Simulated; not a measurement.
**Field-gradient calculation, with input and output: W$_{8}$NO$_{23}$ (charge −1) (part 1 of 2)**

W$_{8}$NO$_{23}$ (defect cell, 32 atoms in the cell, total charge −1), computed with DFT, PBE, plane-wave PAW, default files, scalar-relativistic, no spin polarisation.

The structure derives from a Materials Project entry. It belongs to a series of runs on one base structure; here: N on a O site, charge -1, host positions. Figures and captions count atoms from 1; the log counts them from 0 in places.

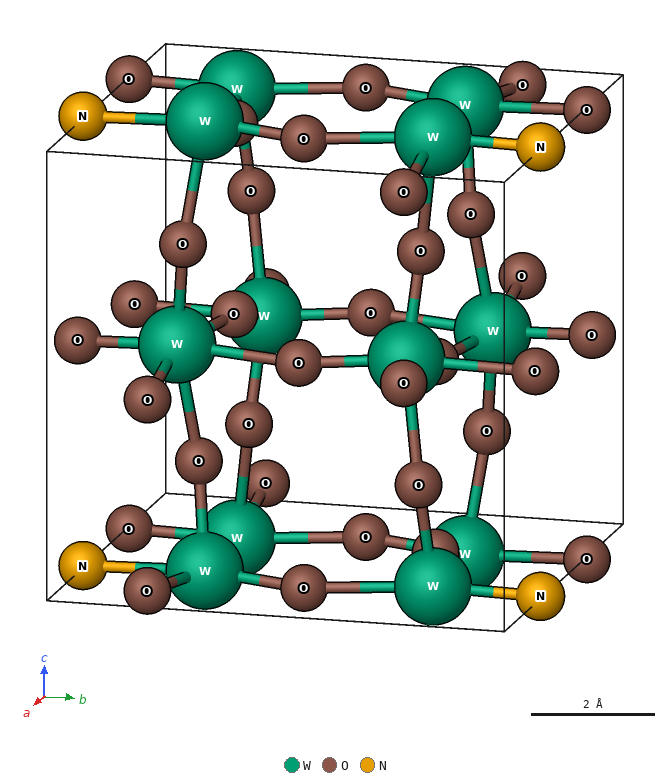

**Figure 1.** The structure as given in the input (ball-and-stick view of the cell of the calculation, seen slightly off an axis).

## Results in brief

```tsv
quantity	value
outcome	converged
electrons treated	256
free energy	−96514.1327 eV
Fermi energy	7.445 eV
gap on the k-point mesh	0.39 eV
pressure	4.48 GPa
field gradient V_zz (10²¹ V/m²)	W 12.53, W −20.06, W −12.93, W 14.33, W 11.19, W 12.83, W −17.56, W 12.76 (the first 8 of 32 sites)
largest force (length of the vector)	2.755 eV/Å
hardware	1 thread of Arm Neoverse V2, 112 GiB of memory available, shared host
wall time	3.8 min
peak memory	1.1 GiB
```

## Remarks

Warnings of the run: the field gradients leave out spin–orbit coupling. Spin–orbit coupling is left out, which matters for W.

## Input
```yaml
crystal:
  lattice:
    - [7.36612661, 0.0, 0.0]
    - [0.0, 7.7472778, 0.0]
    - [0.0, 0.0, 7.57579512]
  atoms:
    - { symbol: W, position: [0.7519105, 0.77963932, 0.02606359] }
    - { symbol: W, position: [0.7480895, 0.27963932, 0.02606359] }
    - { symbol: W, position: [0.2480895, 0.22036068, 0.97393641] }
    - { symbol: W, position: [0.2480895, 0.77963932, 0.47393641] }
    - { symbol: W, position: [0.7519105, 0.22036068, 0.52606359] }
    - { symbol: W, position: [0.7480895, 0.72036068, 0.52606359] }
    - { symbol: W, position: [0.2519105, 0.72036068, 0.97393641] }
    - { symbol: W, position: [0.2519105, 0.27963932, 0.47393641] }
    - { symbol: O, position: [0.71164023, 0.74258021, 0.75954018] }
    - { symbol: O, position: [0.49954269, 0.71986445, 0.03735763] }
    - { symbol: O, position: [0.28835977, 0.25741979, 0.24045982] }
    - { symbol: O, position: [0.78835977, 0.75741979, 0.25954018] }
    - { symbol: "N", position: [0.71764336, 0.00569285, 0.01128822] }
    - { symbol: O, position: [0.99954269, 0.78013555, 0.96264237] }
    - { symbol: O, position: [0.00045731, 0.21986445, 0.03735763] }
    - { symbol: O, position: [0.78835977, 0.24258021, 0.75954018] }
    - { symbol: O, position: [0.00045731, 0.78013555, 0.53735763] }
    - { symbol: O, position: [0.49954269, 0.28013555, 0.53735763] }
    - { symbol: O, position: [0.21764336, 0.49430715, 0.98871178] }
    - { symbol: O, position: [0.99954269, 0.21986445, 0.46264237] }
    - { symbol: O, position: [0.50045731, 0.28013555, 0.96264237] }
    - { symbol: O, position: [0.21764336, 0.50569285, 0.48871178] }
    - { symbol: O, position: [0.71164023, 0.25741979, 0.25954018] }
    - { symbol: O, position: [0.28235664, 0.00569285, 0.48871178] }
    - { symbol: O, position: [0.50045731, 0.71986445, 0.46264237] }
    - { symbol: O, position: [0.71764336, 0.99430715, 0.51128822] }
    - { symbol: O, position: [0.21164023, 0.24258021, 0.74045982] }
    - { symbol: O, position: [0.28235664, 0.99430715, 0.98871178] }
    - { symbol: O, position: [0.78235664, 0.50569285, 0.01128822] }
    - { symbol: O, position: [0.28835977, 0.74258021, 0.74045982] }
    - { symbol: O, position: [0.78235664, 0.49430715, 0.51128822] }
    - { symbol: O, position: [0.21164023, 0.75741979, 0.24045982] }
total_charge: -1
kpoints:
  mp_grid: { grid: [3, 3, 3] }
scf:
  occupations: { method: fermi_dirac, width: 0.01 }
hamiltonian:
  xc: pbe
  pseudopotentials: { kind: paw }
output:
  forces: true
  stress: true
  populations: true
  efg:
    quadrupole_moments_barn: { O: -0.02558, "N": 0.02044 }
    contact_densities: true
```

Launch command:
```bash
dft run input.yaml --threads 1 --pin off --max-ram 3072MiB --backend cpu --events-out ev --progress --plain --runs-dir out
```

## Output
```
W: output.efg is read without spin–orbit coupling, which moves field gradients at and beside such atoms by some per cent and up to a factor of two; PAW files take it under magnetization.noncollinear and magnetization.spin_orbit
Engine: dft, aarch64-unknown-linux-gnu
Pseudopotentials: kind: paw
Pseudopotential: W, paw, valence charge 14, recommended cutoff 420 eV (normal), W.paw
Pseudopotential: O, paw, valence charge 6, recommended cutoff 420 eV (normal), O.paw
Pseudopotential: N, paw, valence charge 5, recommended cutoff 420 eV (normal), N.paw
Functional definition: PBE
  parameter kappa = 0.804
  parameter beta = 0.06672455060314922
  exchange = pbe_x(kappa = kappa, mu = beta*pi^2/3)
  correlation = pbe_c(beta = beta)
Crystal: 32 atoms, lattice volume = 432.331 Å³
Basis set: ecut = 420 eV, 8421 PW (Γ), exchange–correlation on 100×108×108 points (8 copies of the dense FFT grid, shifted against one another)
Bands: 160, of which v1, the nominal top of the filled ones, is band 128 counted from 1 (127 counted from 0)
Symmetry: 1 space group operations
Space group: P1 (ITA 1), of the structure as read, at distance tolerance 7.6e-5 Å
k-points: 14 of 27 (time reversal used)
Non-local potential: W, projectors of the file, l = 0: 3, l = 1: 2, l = 2: 2, l = 3: 1
Non-local potential: O, projectors of the file, l = 0: 2, l = 1: 2, l = 2: 1
Non-local potential: N, projectors of the file, l = 0: 2, l = 1: 2, l = 2: 1
PAW form: soft (Blöchl's): semilocal exchange-correlation on the pseudo side does not see the compensation charge
PAW one-centre angular grid: W, 590 points (default); XC on 64 Gauss nodes
PAW one-centre angular grid: O, 110 points (default); XC on 64 Gauss nodes
PAW one-centre angular grid: N, 110 points (default); XC on 64 Gauss nodes
Initial density: superposition of atomic densities (neutral atoms scaled as one to the charged cell's electrons: chi_scale 0, normalization atom), corrected by the library's trained network
Initial wavefunctions: pseudopotential atomic-orbital guess
Functional: x = pbe(κ = 0.804, μ = 0.2195149727645171), c = pbe(β = 0.06672455060314922)
SCF iter   1: F=—  HF=-96514.348789 eV  |F-HF|=—  |Δ(HF+E_count)|=         —  Δρ=9.97e-3  dr2=8.35e-1  ethr=1.77e-3  ⟨swp⟩=6.1  Hψ=7996  notcnv=0  defer=259
preconditioner: auto → Resta (q_TF=auto, 2.500 Å⁻¹)  ε∞=5.7  [insulator: Δε(μ)=0.988 eV  Ē_g=11.416 eV  σ=0.010 eV  W_gap=1.00  n_scr=112 (ndim 8)  ℏωp=24.7 eV  f_vac=0.166  D(μ)=0.00/eV (n_scr^D=0)  ε∞_Penn≈5.7]
SCF iter   2: F=—  HF=-96514.180877 eV  |F-HF|=—  |Δ(HF+E_count)|=   1.68e-1  Δρ=5.62e-3  dr2=1.84e-1  ethr=3.26e-4  ⟨swp⟩=2.0  Hψ=3678  notcnv=0  defer=368
SCF iter   3: F=—  HF=-96514.149823 eV  |F-HF|=—  |Δ(HF+E_count)|=   3.11e-2  Δρ=2.59e-3  dr2=6.87e-2  ethr=7.18e-5  ⟨swp⟩=2.0  Hψ=2974  notcnv=0  defer=368
SCF iter   4: F=—  HF=-96514.135669 eV  |F-HF|=—  |Δ(HF+E_count)|=   1.42e-2  Δρ=1.10e-3  dr2=7.88e-3  ethr=2.68e-5  ⟨swp⟩=2.0  Hψ=2974  notcnv=0  defer=368
SCF iter   5: F=—  HF=-96514.134336 eV  |F-HF|=—  |Δ(HF+E_count)|=   1.33e-3  Δρ=8.80e-4  dr2=3.63e-3  ethr=3.08e-6  ⟨swp⟩=2.0  Hψ=3748  notcnv=0  defer=371
SCF iter   6: F=—  HF=-96514.133789 eV  |F-HF|=—  |Δ(HF+E_count)|=   5.47e-4  Δρ=2.55e-4  dr2=4.05e-4  ethr=1.42e-6  ⟨swp⟩=2.0  Hψ=3059  notcnv=0  defer=371
SCF iter   7: F=—  HF=-96514.133867 eV  |F-HF|=—  |Δ(HF+E_count)|=   7.80e-5  Δρ=1.14e-4  dr2=6.40e-5  ethr=1.58e-7  ⟨swp⟩=2.0  Hψ=2965  notcnv=0  defer=371
SCF iter   8: F=—  HF=-96514.132652 eV  |F-HF|=—  |Δ(HF+E_count)|=   1.22e-3  Δρ=8.47e-5  dr2=3.06e-5  ethr=2.50e-8  ⟨swp⟩=2.0  Hψ=3213  notcnv=0  defer=371
SCF iter   9: F=—  HF=-96514.132654 eV  |F-HF|=—  |Δ(HF+E_count)|=   2.36e-6  Δρ=1.95e-5  dr2=1.57e-6  ethr=1.19e-8  ⟨swp⟩=2.0  Hψ=2884  notcnv=0  defer=371
SCF iter  10: F=—  HF=-96514.132657 eV  |F-HF|=—  |Δ(HF+E_count)|=   2.43e-6  Δρ=1.45e-5  dr2=9.36e-7  ethr=6.13e-10  ⟨swp⟩=2.0  Hψ=3213  notcnv=0  defer=371
SCF iter  11: F=-96514.132657 eV  HF=-96514.132657 eV  |F-HF|=3.83e-8  |Δ(HF+E_count)|=   1.36e-7  Δρ=4.48e-6  dr2=8.73e-8  ethr=3.91e-11  ⟨swp⟩=10.6  Hψ=11482  notcnv=0
SCF 1 converged in 11 iterations: F = -96514.132657 eV  dr2 = 8.73e-8
  greatest PAW one-centre occupation: 1.000 electrons in one spin orbital (limit 2), on the W atom at site 7 (counted from 0), in its partial waves of l = 0
```

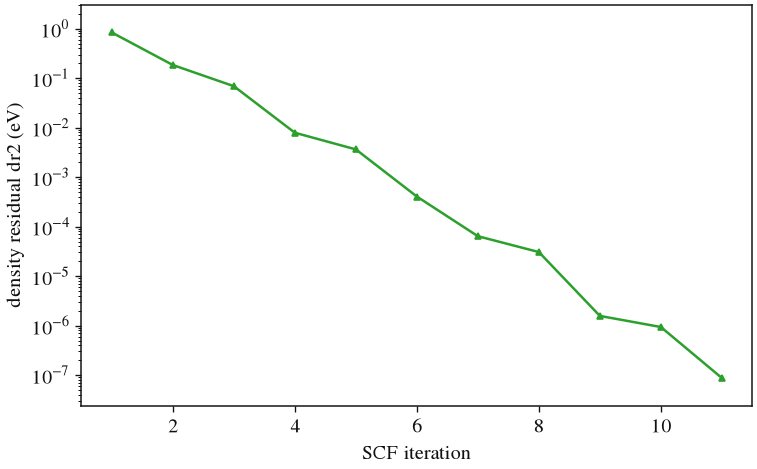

**Figure 2.** Convergence of the self-consistent field: density residual dr2 against the SCF iteration. The residual falls at every step.

```
SCF converged after 11 iterations
Free energy (F): -96514.132657 eV
Harris-Foulkes:  -96514.132657 eV  (|F-HF|=3.83e-8)
Internal energy: -96514.132657 eV  (E = F + TS)
E sigma→0 (E₀):  -96514.132657 eV
Fermi energy:    7.444540 eV
--- Per-component energies (eV) ---
  E_band       = -2674.799586
  E_kinetic    = 7740.617589
  E_local      = -20885.055377  (includes V_loc(G=0)·N_el)
  E_nonlocal   = 1136.924612
  E_hartree    = 7648.379298
  E_xc         = -3879.205179
  E_vxc        = -4131.847088  (∫ρ·V_xc dr)
  E_paw        = -72258.152781  (= ΣΔE_a)
  E_vpaw       = -1832.250302  (= ΣTr[D̂ρ^β])
  E_aug_tail   = 0.056761  (compensation charges beyond the density's cutoff)
  E_ewald      = -16017.697579
  E_smearing   = -0.000000  (= −TS)
  E_closure    = -0.000000  (closes the sum)
  E_deformation_potential = -14.517918  (in the stress; not in F)
  Σ components = -96514.132657   (vs F -96514.132657, Δ=0.00e0)
--- Forces (eV/Å), atoms counted from 1 ---
  atom   1  W     -0.62182582     2.64632548    -0.44880520
  atom   2  W     -0.35549960    -1.81661466     0.27048319
  atom   3  W      0.03412561     0.22148065     0.08606701
  atom   4  W     -0.02205221    -0.08540722     0.11502009
  atom   5  W      0.03291756     0.14034862    -0.04939815
  atom   6  W      0.02684395     0.27704748    -0.51133252
  atom   7  W     -0.10763711     0.36697381     0.14304173
  atom   8  W      0.00201407    -0.10840815     0.07667426
  atom   9  O     -0.03196459    -0.26542396    -1.03742489
  atom  10  O     -1.64198709    -0.47495752    -0.08404602
  atom  11  O      0.02254792     0.00907303     0.21630827
  atom  12  O      0.18777244    -0.46103417     2.17479185
  atom  13  N      0.29999735    -0.04970013    -0.01408839
  atom  14  O      1.89422061    -0.31751177    -0.33101229
  atom  15  O      0.66973594     0.06037007     0.02968528
  atom  16  O      0.08060063     0.13490692    -0.59281692
  atom  17  O      0.33989811     0.06793901     0.04403470
  atom  18  O     -0.22093763     0.05553618     0.02435237
  atom  19  O     -0.07308414    -0.63413601     0.02806426
  atom  20  O      0.25294050    -0.01173610    -0.05602541
  atom  21  O     -0.70475273     0.18366057    -0.14165729
  atom  22  O     -0.03488644    -0.00546713    -0.00369221
  atom  23  O     -0.06018078     0.15200100     0.72137655
  atom  24  O      0.04369386     0.21679222     0.00208393
  atom  25  O     -0.37642861    -0.01163242    -0.03992443
  atom  26  O     -0.06476384     0.16743698     0.06386276
  atom  27  O     -0.05214818     0.02807260    -0.34268229
  atom  28  O      0.09032940     0.19675742     0.04364052
  atom  29  O      0.26122455    -0.21322841    -0.28168238
  atom  30  O      0.08201909     0.04343975    -0.49942336
  atom  31  O      0.06087395    -0.52714913     0.05755775
  atom  32  O     -0.01360280     0.01419881     0.33692555
  max |Σ_I F_I| component: 4.62e-5 eV/Å
--- Stress (GPa, compression-positive) ---
        4.481649       0.218986      -0.071075
        0.218986       4.310708       0.047605
       -0.071075       0.047605       4.645209
  P = ⅓ Tr σ = 4.4792 GPa (44.792 kbar)
--- PAW observables at the nuclei: V_zz in 10²¹ V/m², potentials from the cell's mean, atoms counted from 1 ---
  atom   1  W  V_zz =   +12.525842   η = 0.6189   by run symmetry: allowed
            electrostatic potential = -14801.941078 V   contact ρ = 8822143.649613 e/Å³
  atom   2  W  V_zz =   -20.058341   η = 0.6415   by run symmetry: allowed
            electrostatic potential = -14800.635263 V   contact ρ = 8822148.085512 e/Å³
  atom   3  W  V_zz =   -12.934371   η = 0.8647   by run symmetry: allowed
            electrostatic potential = -14800.151430 V   contact ρ = 8822141.824263 e/Å³
  atom   4  W  V_zz =   +14.325935   η = 0.6350   by run symmetry: allowed
            electrostatic potential = -14800.033065 V   contact ρ = 8822142.705051 e/Å³
  atom   5  W  V_zz =   +11.189171   η = 0.3287   by run symmetry: allowed
            electrostatic potential = -14800.086927 V   contact ρ = 8822141.723752 e/Å³
  atom   6  W  V_zz =   +12.825114   η = 0.2307   by run symmetry: allowed
            electrostatic potential = -14800.297783 V   contact ρ = 8822141.631140 e/Å³
  atom   7  W  V_zz =   -17.559554   η = 0.6654   by run symmetry: allowed
            electrostatic potential = -14800.407626 V   contact ρ = 8822141.390409 e/Å³
  atom   8  W  V_zz =   +12.764555   η = 0.6973   by run symmetry: allowed
            electrostatic potential = -14799.921288 V   contact ρ = 8822142.641865 e/Å³
  atom   9  O  V_zz =    -2.661083   η = 0.9843   by run symmetry: allowed   C_q = +1.6459 MHz
            electrostatic potential = -623.723364 V   contact ρ = 2157.891549 e/Å³
  atom  10  O  V_zz =    +4.850356   η = 0.2607   by run symmetry: allowed   C_q = -3.0000 MHz
            electrostatic potential = -624.060252 V   contact ρ = 2157.061998 e/Å³
  atom  11  O  V_zz =    +3.390459   η = 0.4575   by run symmetry: allowed   C_q = -2.0971 MHz
            electrostatic potential = -623.273488 V   contact ρ = 2157.728214 e/Å³
  atom  12  O  V_zz =    -4.369050   η = 0.8672   by run symmetry: allowed   C_q = +2.7024 MHz
            electrostatic potential = -624.247078 V   contact ρ = 2157.218619 e/Å³
  atom  13  N  V_zz =    -3.605663   η = 0.2845   by run symmetry: allowed   C_q = -1.7821 MHz
            electrostatic potential = -517.238924 V   contact ρ = 1417.344206 e/Å³
  atom  14  O  V_zz =    +5.222453   η = 0.4842   by run symmetry: allowed   C_q = -3.2302 MHz
            electrostatic potential = -624.143204 V   contact ρ = 2156.958823 e/Å³
  atom  15  O  V_zz =    +5.163315   η = 0.2493   by run symmetry: allowed   C_q = -3.1936 MHz
            electrostatic potential = -623.678526 V   contact ρ = 2157.208328 e/Å³
  atom  16  O  V_zz =    +3.129908   η = 0.8279   by run symmetry: allowed   C_q = -1.9359 MHz
            electrostatic potential = -623.468946 V   contact ρ = 2157.889283 e/Å³
  atom  17  O  V_zz =    +5.248826   η = 0.1767   by run symmetry: allowed   C_q = -3.2465 MHz
            electrostatic potential = -623.534231 V   contact ρ = 2157.092461 e/Å³
  atom  18  O  V_zz =    +5.249526   η = 0.1046   by run symmetry: allowed   C_q = -3.2469 MHz
            electrostatic potential = -623.388357 V   contact ρ = 2157.092592 e/Å³
  atom  19  O  V_zz =    +3.003667   η = 0.6325   by run symmetry: allowed   C_q = -1.8578 MHz
            electrostatic potential = -623.614696 V   contact ρ = 2157.901451 e/Å³
  atom  20  O  V_zz =    +5.271139   η = 0.0956   by run symmetry: allowed   C_q = -3.2603 MHz
            electrostatic potential = -623.398420 V   contact ρ = 2157.084646 e/Å³
  atom  21  O  V_zz =    +5.331891   η = 0.3519   by run symmetry: allowed   C_q = -3.2979 MHz
            electrostatic potential = -623.707931 V   contact ρ = 2157.108562 e/Å³
  atom  22  O  V_zz =    +2.571623   η = 0.2597   by run symmetry: allowed   C_q = -1.5906 MHz
            electrostatic potential = -623.205005 V   contact ρ = 2158.112599 e/Å³
  atom  23  O  V_zz =    +3.744374   η = 0.8368   by run symmetry: allowed   C_q = -2.3160 MHz
            electrostatic potential = -623.640989 V   contact ρ = 2157.569869 e/Å³
  atom  24  O  V_zz =    +2.747318   η = 0.2419   by run symmetry: allowed   C_q = -1.6993 MHz
            electrostatic potential = -623.266557 V   contact ρ = 2158.023541 e/Å³
  atom  25  O  V_zz =    +5.235163   η = 0.1453   by run symmetry: allowed   C_q = -3.2381 MHz
            electrostatic potential = -623.545556 V   contact ρ = 2157.088475 e/Å³
  atom  26  O  V_zz =    +2.503351   η = 0.8051   by run symmetry: allowed   C_q = -1.5484 MHz
            electrostatic potential = -623.409522 V   contact ρ = 2158.173075 e/Å³
  atom  27  O  V_zz =    +3.695702   η = 0.3638   by run symmetry: allowed   C_q = -2.2859 MHz
            electrostatic potential = -623.363434 V   contact ρ = 2157.570201 e/Å³
  atom  28  O  V_zz =    +2.490072   η = 0.3627   by run symmetry: allowed   C_q = -1.5402 MHz
            electrostatic potential = -623.477909 V   contact ρ = 2158.175498 e/Å³
  atom  29  O  V_zz =    -1.702995   η = 0.7774   by run symmetry: allowed   C_q = +1.0533 MHz
            electrostatic potential = -624.007349 V   contact ρ = 2158.589091 e/Å³
```
